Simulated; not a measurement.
## Run report: Si$_{2}$H$_{6}$F (charge −1), geometry relaxation

- system: Si$_{2}$H$_{6}$F, charge −1
- method: RKS PBE-D4/def2-SVPD

Figures and captions count atoms from 1; the log counts them from 0 in places.

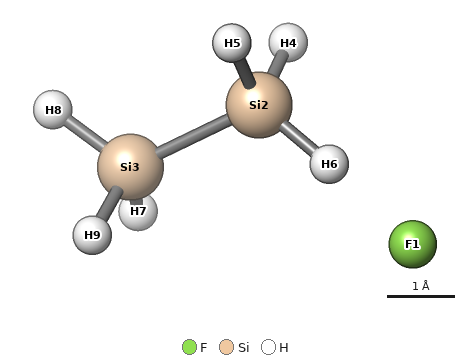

*The input geometry (ball-and-stick view, seen at a tilt; atoms are numbered from 1 in the order of the input).*

Bond lengths as drawn: H–Si 1.45 to 1.49 Å and Si–Si 2.29 Å.

Input
```yaml
crystal:
  periodic: [false, false, false]
  atoms:
    - {symbol: F, position_ang: [-0.264000, 0.092400, -3.542800]}
    - {symbol: Si, position_ang: [0.094500, 0.875900, -0.374000]}
    - {symbol: Si, position_ang: [-0.036100, -0.869800, 1.109000]}
    - {symbol: H, position_ang: [-0.873100, 1.895800, 0.110700]}
    - {symbol: H, position_ang: [1.391000, 1.542700, -0.084700]}
    - {symbol: H, position_ang: [-0.072100, 0.577600, -1.785000]}
    - {symbol: H, position_ang: [-1.384900, -1.440400, 1.267700]}
    - {symbol: H, position_ang: [0.341800, -0.641600, 2.524100]}
    - {symbol: H, position_ang: [0.802700, -2.032500, 0.775000]}
basis:
  gaussian: {orbitals: def2-SVPD}
total_charge: -1
hamiltonian: {xc: pbe, dispersion: d4}
relax: {f_tol: 0.03, max_steps: 250}
```

Launched with:
```bash
dft run in.yaml --threads 4 --pin off --events-out ev --progress --plain --max-ram 9574MiB
```

Log
```
Functional definition: PBE
  name "PBE"
  cite "Perdew, Burke & Ernzerhof, Phys. Rev. Lett. 77, 3865 (1996) doi:10.1103/PhysRevLett.77.3865"
  parent pbe
  parameter kappa = 0.804
  parameter beta = 0.06672455060314922
  exchange = pbe_x(kappa = kappa, mu = beta*pi^2/3)
  correlation = pbe_c(beta = beta)
1025 factors; their error is unknown
mean field evaluation 1: about -18551.1237 eV, gradient 1.6e1 eV
mean field evaluation 2: about -18549.0229 eV, gradient 3.7e1 eV
mean field evaluation 4: about -18552.2030 eV, gradient 3.3e0 eV
mean field evaluation 8: about -18552.2309 eV, gradient 6.2e-2 eV
mean field evaluation 16: about -18552.2092 eV, gradient 2.0e-5 eV
mean field -18552.20919068 eV, -681.7811126186 hartree, gradient 2.0e-5 eV, S^2 0.000000; 0 other end points of the search recorded, 0 dependent functions left out
the calculation of the forces begins
reference -18552.20923543 eV, -681.7811142628 hartree; 22, 22 occupied and 97, 97 virtual orbitals, 1025 factors
relax step   1: F+E_penalty+E_count = -18552.37402433 eV  Δ(F+E_penalty+E_count) = +0.000e0 eV  max|allowed force component| = 1.988e0 eV/Å  Δτ_max = 0.0000 Å  (25 SCF iters, accepted)
these checks for a lower state are left out or cut short: starts, cluster_reference, orbital_swaps, neighbouring_geometries, increment
1025 factors; their error is unknown
mean field -18552.48068688 eV, -681.7910899196 hartree, gradient 6.4e-6 eV, S^2 0.000000; 0 other end points of the search recorded, 0 dependent functions left out
the calculation of the forces begins
reference -18552.48073205 eV, -681.7910915798 hartree; 22, 22 occupied and 97, 97 virtual orbitals, 1025 factors
relax step   2: F+E_penalty+E_count = -18552.64698940 eV  Δ(F+E_penalty+E_count) = -2.730e-1 eV  max|allowed force component| = 1.375e0 eV/Å  Δτ_max = 0.1248 Å  (29 SCF iters, accepted)
these checks for a lower state are left out or cut short: starts, cluster_reference, orbital_swaps, neighbouring_geometries, increment
1025 factors; their error is unknown
mean field -18552.71207449 eV, -681.7995932577 hartree, gradient 9.4e-6 eV, S^2 0.000000; 0 other end points of the search recorded, 0 dependent functions left out
the calculation of the forces begins
reference -18552.71212085 eV, -681.7995949613 hartree; 22, 22 occupied and 97, 97 virtual orbitals, 1025 factors
relax step   3: F+E_penalty+E_count = -18552.88454734 eV  Δ(F+E_penalty+E_count) = -2.376e-1 eV  max|allowed force component| = 1.296e0 eV/Å  Δτ_max = 0.1959 Å  (33 SCF iters, accepted)
these checks for a lower state are left out or cut short: starts, cluster_reference, orbital_swaps, neighbouring_geometries, increment
1025 factors; their error is unknown
mean field evaluation 32: about -18552.3071 eV, gradient 2.9e1 eV
mean field -18552.91048075 eV, -681.8068845532 hartree, gradient 9.8e-6 eV, S^2 0.000000; 0 other end points of the search recorded, 0 dependent functions left out
the calculation of the forces begins
reference -18552.91053147 eV, -681.8068864170 hartree; 22, 22 occupied and 97, 97 virtual orbitals, 1025 factors
relax step   4: F+E_penalty+E_count = -18553.09329428 eV  Δ(F+E_penalty+E_count) = -2.087e-1 eV  max|allowed force component| = 7.923e-1 eV/Å  Δτ_max = 0.1949 Å  (34 SCF iters, accepted)
these checks for a lower state are left out or cut short: starts, cluster_reference, orbital_swaps, neighbouring_geometries, increment
1025 factors; their error is unknown
mean field -18552.97647844 eV, -681.8093099236 hartree, gradient 7.1e-6 eV, S^2 0.000000; 0 other end points of the search recorded, 0 dependent functions left out
the calculation of the forces begins
reference -18552.97653044 eV, -681.8093118344 hartree; 22, 22 occupied and 97, 97 virtual orbitals, 1025 factors
relax step   5: F+E_penalty+E_count = -18553.16500033 eV  Δ(F+E_penalty+E_count) = -7.171e-2 eV  max|allowed force component| = 8.509e-1 eV/Å  Δτ_max = 0.2000 Å  (30 SCF iters, accepted)
these checks for a lower state are left out or cut short: starts, cluster_reference, orbital_swaps, neighbouring_geometries, increment
1025 factors; their error is unknown
mean field -18552.72188251 eV, -681.7999536958 hartree, gradient 9.4e-6 eV, S^2 0.000000; 0 other end points of the search recorded, 0 dependent functions left out
the calculation of the forces begins
reference -18552.72193516 eV, -681.7999556306 hartree; 22, 22 occupied and 97, 97 virtual orbitals, 1025 factors
relax step   6: F+E_penalty+E_count = -18552.90821865 eV  Δ(F+E_penalty+E_count) = +2.568e-1 eV  max|allowed force component| = 5.969e0 eV/Å  Δτ_max = 0.1873 Å  (34 SCF iters, rejected (line search))
these checks for a lower state are left out or cut short: starts, cluster_reference, orbital_swaps, neighbouring_geometries, increment
1025 factors; their error is unknown
mean field -18553.04895163 eV, -681.8119732640 hartree, gradient 2.3e-5 eV, S^2 0.000000; 0 other end points of the search recorded, 0 dependent functions left out
the calculation of the forces begins
reference -18553.04900339 eV, -681.8119751663 hartree; 22, 22 occupied and 97, 97 virtual orbitals, 1025 factors
relax step   7: F+E_penalty+E_count = -18553.23599239 eV  Δ(F+E_penalty+E_count) = -7.099e-2 eV  max|allowed force component| = 4.174e-1 eV/Å  Δτ_max = 0.0913 Å  (28 SCF iters, accepted)
these checks for a lower state are left out or cut short: starts, cluster_reference, orbital_swaps, neighbouring_geometries, increment
1025 factors; their error is unknown
mean field evaluation 64: about -18553.0575 eV, gradient 1.3e-1 eV
mean field -18553.05751435 eV, -681.8122879383 hartree, gradient 1.1e-5 eV, S^2 0.000000; 0 other end points of the search recorded, 0 dependent functions left out
the calculation of the forces begins
reference -18553.05756682 eV, -681.8122898664 hartree; 22, 22 occupied and 97, 97 virtual orbitals, 1025 factors
relax step   8: F+E_penalty+E_count = -18553.24494878 eV  Δ(F+E_penalty+E_count) = -8.956e-3 eV  max|allowed force component| = 1.347e-1 eV/Å  Δτ_max = 0.0733 Å  (30 SCF iters, accepted)
these checks for a lower state are left out or cut short: starts, cluster_reference, orbital_swaps, neighbouring_geometries, increment
1025 factors; their error is unknown
mean field -18553.06091191 eV, -681.8124127965 hartree, gradient 1.0e-5 eV, S^2 0.000000; 0 other end points of the search recorded, 0 dependent functions left out
the calculation of the forces begins
reference -18553.06096435 eV, -681.8124147235 hartree; 22, 22 occupied and 97, 97 virtual orbitals, 1025 factors
relax step   9: F+E_penalty+E_count = -18553.24781819 eV  Δ(F+E_penalty+E_count) = -2.869e-3 eV  max|allowed force component| = 8.618e-3 eV/Å  Δτ_max = 0.0415 Å  (28 SCF iters, accepted)
```

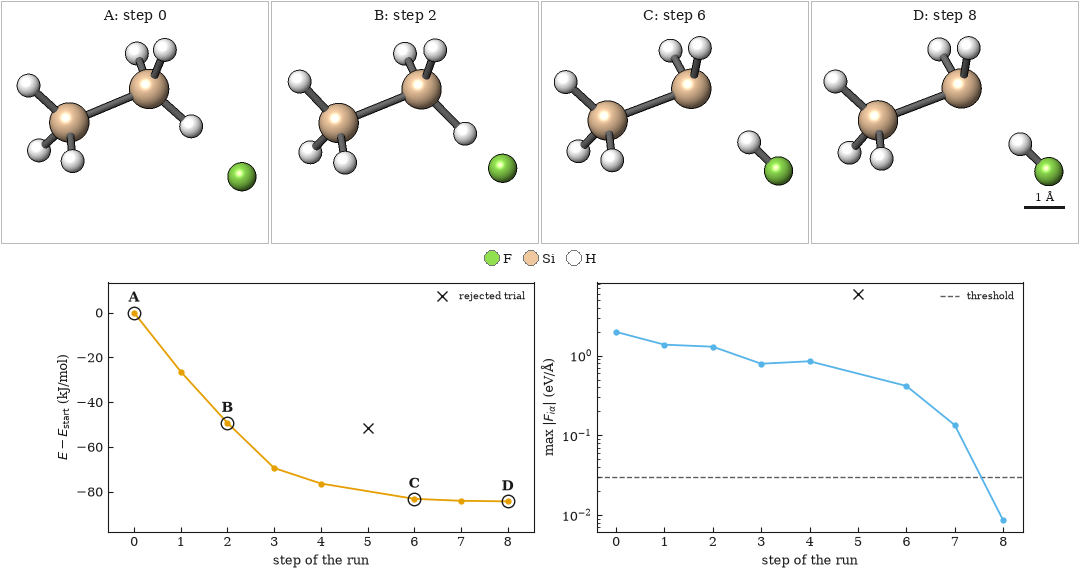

*Frames of the relaxation (ball-and-stick view, seen at a tilt) above the curves, on which the letters mark them (the first geometry is step 0 here and step 1 in the log).*

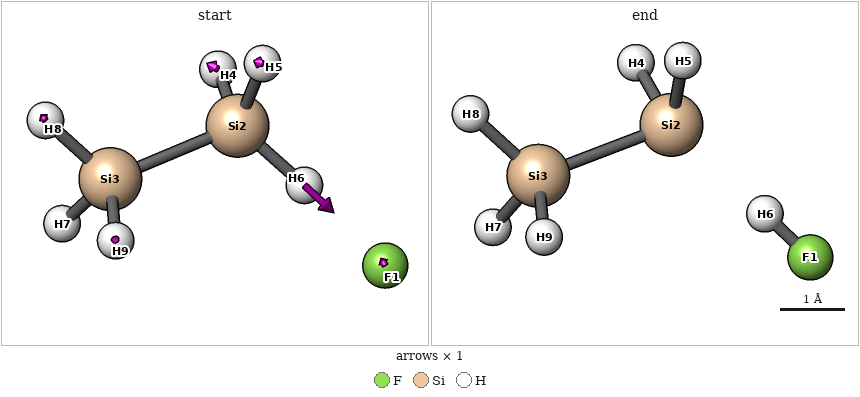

*Before (left) and after (right) the relaxation, at one scale (ball-and-stick view, seen at a tilt). The pink arrows give the displacements, at true length.*

H6 moves most after the best rigid fit: 0.68 Å. Largest moves by element: H 0.68 Å, F 0.15 Å, Si 0.07 Å. Distances before and after: F1–H6 1.834 → 1.020 Å, Si2–H6 1.452 → 2.093 Å, Si2–Si3 2.294 → 2.370 Å, Si2–H4 1.487 → 1.543 Å. New bonds form: F1–H6 (1.83 → 1.02 Å). Bonds break: Si2–H6 (1.45 → 2.09 Å). Among the angles that change: Si3–Si2–H4 105.9° → 95.6°, Si3–Si2–H5 105.4° → 95.9°, H4–Si2–H5 101.3° → 97.2°. The energy falls by 84.3 kJ/mol in 8 geometry steps. Largest force component: 2 eV/Å at the start, 0.0086 eV/Å at the end. The line search rejected the trial step at point 5 (counted from 0) and went back. (Atoms are counted from 1 in the order of the input.)

```
1025 factors; their error is unknown
mean field -18553.06091191 eV, -681.8124127965 hartree, gradient 1.2e-5 eV, S^2 0.000000; 1 other end points of the search recorded, 0 dependent functions left out
the calculation of the forces begins
reference -18553.06096435 eV, -681.8124147235 hartree; 22, 22 occupied and 97, 97 virtual orbitals, 1025 factors
Total energy: -18553.24787063 eV, -681.8192834026 hartree
Atom 0 at    -0.296292     0.182788    -3.422311 Å, force    -0.004110     0.008120     0.002670 eV/Å
Atom 1 at     0.107652     0.915796    -0.424480 Å, force    -0.006228     0.006110    -0.008618 eV/Å
Atom 2 at    -0.027037    -0.839313     1.162933 Å, force    -0.002150    -0.004852     0.002941 eV/Å
Atom 3 at    -0.822662     1.881281     0.339581 Å, force     0.006228    -0.003044    -0.002490 eV/Å
Atom 4 at     1.444912     1.490272     0.086724 Å, force     0.001431    -0.002579    -0.003972 eV/Å
Atom 5 at    -0.171021     0.429397    -2.440856 Å, force     0.003147    -0.002547     0.001419 eV/Å
Atom 6 at    -1.406915    -1.478559     1.228744 Å, force    -0.001503    -0.001311    -0.000602 eV/Å
Atom 7 at     0.289751    -0.564840     2.630948 Å, force    -0.004749     0.000136     0.002810 eV/Å
Atom 8 at     0.881412    -2.016722     0.838716 Å, force     0.007935    -0.000032     0.005843 eV/Å
Dipole moment:     0.015722    -0.145331     0.405869 e Å
```

Trajectory as extended XYZ (Å, eV, eV/Å), 9 frames, from step=1 to step=9
```
9
Properties=species:S:1:pos:R:3:forces:R:3 step=1 energy=-18552.37402
F    -0.2640    0.0924   -3.5428    0.0514   0.1480   0.4496
Si    0.0945    0.8759   -0.3740    0.1706   0.5969   0.7875
Si   -0.0361   -0.8698    1.1090   -0.0119  -0.1618   0.2295
H    -0.8731    1.8958    0.1107   -0.4365   0.2755   0.2512
H     1.3910    1.5427   -0.0847    0.5489   0.1400   0.1353
H    -0.0721    0.5776   -1.7850   -0.2633  -0.6478  -1.9878
H    -1.3849   -1.4404    1.2677   -0.7277  -0.2085  -0.0855
H     0.3418   -0.6416    2.5241    0.2201   0.3716   0.5600
H     0.8027   -2.0325    0.7750    0.4484  -0.5139  -0.3399
9
Properties=species:S:1:pos:R:3:forces:R:3 step=2 energy=-18552.64699
F    -0.2546    0.1162   -3.4207    0.0454   0.1072   0.4664
Si    0.1047    0.9006   -0.3790    0.0251   0.0963   0.5221
Si   -0.0453   -0.8971    1.1146    0.0770   0.2127   0.0365
H    -0.9183    1.8818    0.1464   -0.0383   0.1256   0.1006
H     1.4480    1.5233   -0.0784    0.1047   0.0875   0.0902
H    -0.0876    0.4984   -1.8250   -0.1625  -0.3152  -1.3748
H    -1.4426   -1.4447    1.2089   -0.1236  -0.0753   0.0477
H     0.3634   -0.5318    2.5268   -0.0172  -0.1022   0.0915
H     0.8321   -2.0466    0.7064    0.0894  -0.1366   0.0198
9
Properties=species:S:1:pos:R:3:forces:R:3 step=3 energy=-18552.88455
F    -0.2360    0.1654   -3.2320    0.0021   0.0163   0.1455
Si    0.0974    0.8975   -0.4346    0.0544   0.0656   0.8542
Si   -0.0407   -0.8893    1.1160    0.0498   0.3220  -0.0910
H    -0.9177    1.8821    0.1428    0.0698   0.0504   0.1119
H     1.4491    1.5158   -0.0860   -0.0191   0.0559   0.1102
H    -0.1061    0.4657   -1.9628   -0.1415  -0.2872  -1.2957
H    -1.4502   -1.4458    1.2037    0.0600  -0.0431   0.0541
H     0.3592   -0.5396    2.5439   -0.0437  -0.1616   0.0186
H     0.8447   -2.0517    0.7090   -0.0319  -0.0183   0.0922
9
Properties=species:S:1:pos:R:3:forces:R:3 step=4 energy=-18553.09329
F    -0.2342    0.1799   -3.1857   -0.0989  -0.2212  -0.7923
Si    0.0945    0.9030   -0.4446    0.0697   0.1825   0.7278
Si   -0.0340   -0.8629    1.1245    0.0217   0.1251   0.0026
H    -0.8994    1.8940    0.1873    0.0870   0.0054   0.1418
H     1.4443    1.5260   -0.0461   -0.0474   0.0207   0.1377
H    -0.1268    0.4287   -2.1530   -0.0404  -0.0597  -0.3512
H    -1.4390   -1.4498    1.2137    0.0947   0.0105   0.0287
H     0.3519   -0.5707    2.5720   -0.0345  -0.1248   0.0307
H     0.8426   -2.0481    0.7318   -0.0519   0.0615   0.0742
9
Properties=species:S:1:pos:R:3:forces:R:3 step=5 energy=-18553.16500
F    -0.2518    0.2309   -3.3782   -0.0030   0.0077   0.0784
Si    0.0892    0.8773   -0.4950    0.0652   0.0649   0.8509
Si   -0.0183   -0.7913    1.1883   -0.0574  -0.2865  -0.2404
H    -0.8838    1.7921    0.2843    0.0927   0.1585  -0.1188
H     1.4263    1.4273    0.0548   -0.0611   0.1536  -0.1158
H    -0.1435    0.4415   -2.3477   -0.0447  -0.0984  -0.4779
H    -1.4074   -1.4093    1.2517   -0.0229  -0.0243   0.0893
H     0.3440   -0.5959    2.6692   -0.0229   0.1134  -0.2033
H     0.8452   -1.9724    0.7726    0.0542  -0.0888   0.1376
9
Properties=species:S:1:pos:R:3:forces:R:3 step=6 energy=-18552.90822 accepted=F
F    -0.2624    0.1918   -3.3782   -0.7022  -1.4763  -5.9687
Si    0.0964    0.9188   -0.4306    0.0659   0.2102   0.4059
Si   -0.0215   -0.8261    1.1813   -0.0302  -0.1491  -0.0194
H    -0.8506    1.8950    0.3274    0.1039  -0.1047  -0.0241
H     1.4305    1.5249    0.0935   -0.1174  -0.0601  -0.0172
H    -0.1622    0.4025   -2.5299    0.6544   1.3890   5.6376
H    -1.4137   -1.4557    1.2694    0.0751   0.0577  -0.0033
H     0.3366   -0.6187    2.6559   -0.0141   0.0321  -0.0431
H     0.8469   -2.0324    0.8112   -0.0354   0.1012   0.0323
9
Properties=species:S:1:pos:R:3:forces:R:3 step=7 energy=-18553.23599
F    -0.2629    0.1823   -3.4019    0.0504   0.1479   0.4174
Si    0.0968    0.9055   -0.4229   -0.0051   0.0265  -0.0642
Si   -0.0270   -0.8464    1.1690   -0.0074  -0.0216  -0.0341
H    -0.8625    1.8808    0.2886    0.0374  -0.0152   0.0352
H     1.4308    1.5106    0.0573   -0.0219  -0.0020   0.0266
H    -0.1452    0.4485   -2.3894   -0.0586  -0.1731  -0.4139
H    -1.4209   -1.4528    1.2676    0.0297   0.0009  -0.0046
H     0.3391   -0.5918    2.6277   -0.0032   0.0106   0.0149
H     0.8518   -2.0366    0.8039   -0.0213   0.0260   0.0227
9
Properties=species:S:1:pos:R:3:forces:R:3 step=8 energy=-18553.24495
F    -0.2716    0.1710   -3.4148    0.0221   0.0178   0.1241
Si    0.0936    0.9167   -0.4254    0.0216   0.0575   0.0025
Si   -0.0291   -0.8410    1.1523    0.0165   0.0094   0.0441
H    -0.8304    1.8752    0.3543   -0.0324  -0.0120  -0.0263
H     1.4218    1.5055    0.0920    0.0278  -0.0259  -0.0218
H    -0.1528    0.4154   -2.4237   -0.0389   0.0044  -0.1347
H    -1.4189   -1.4539    1.2457    0.0065  -0.0212   0.0045
H     0.3261   -0.5622    2.6112   -0.0171  -0.0194  -0.0025
H     0.8610   -2.0265    0.8085   -0.0061  -0.0106   0.0101
9
Properties=species:S:1:pos:R:3:forces:R:3 step=9 energy=-18553.24782
F    -0.2963    0.1828   -3.4223   -0.0041   0.0081   0.0027
Si    0.1077    0.9158   -0.4245   -0.0062   0.0061  -0.0086
Si   -0.0270   -0.8393    1.1629   -0.0022  -0.0049   0.0029
H    -0.8227    1.8813    0.3396    0.0062  -0.0030  -0.0025
H     1.4449    1.4903    0.0867    0.0014  -0.0026  -0.0040
H    -0.1710    0.4294   -2.4409    0.0031  -0.0025   0.0014
H    -1.4069   -1.4786    1.2287   -0.0015  -0.0013  -0.0006
H     0.2898   -0.5648    2.6309   -0.0047   0.0001   0.0028
H     0.8814   -2.0167    0.8387    0.0079   0.0000   0.0058
```

Key numbers

| quantity | value |
| --- | --- |
| outcome | converged |
| total energy | −18553.2479 eV |
| mean-field energy | −18553.0610 eV |
| dispersion energy | −0.1869 eV |
| SCF solution under orbital rotations | stable |
| largest force (length of the vector) at the end | 0.012 eV/Å |
| hardware | 4 threads of Intel Xeon, 31 GiB of memory available, shared host |
| wall time | 6.5 s (CPU time 21 s) |
| peak memory | 0.17 GiB |
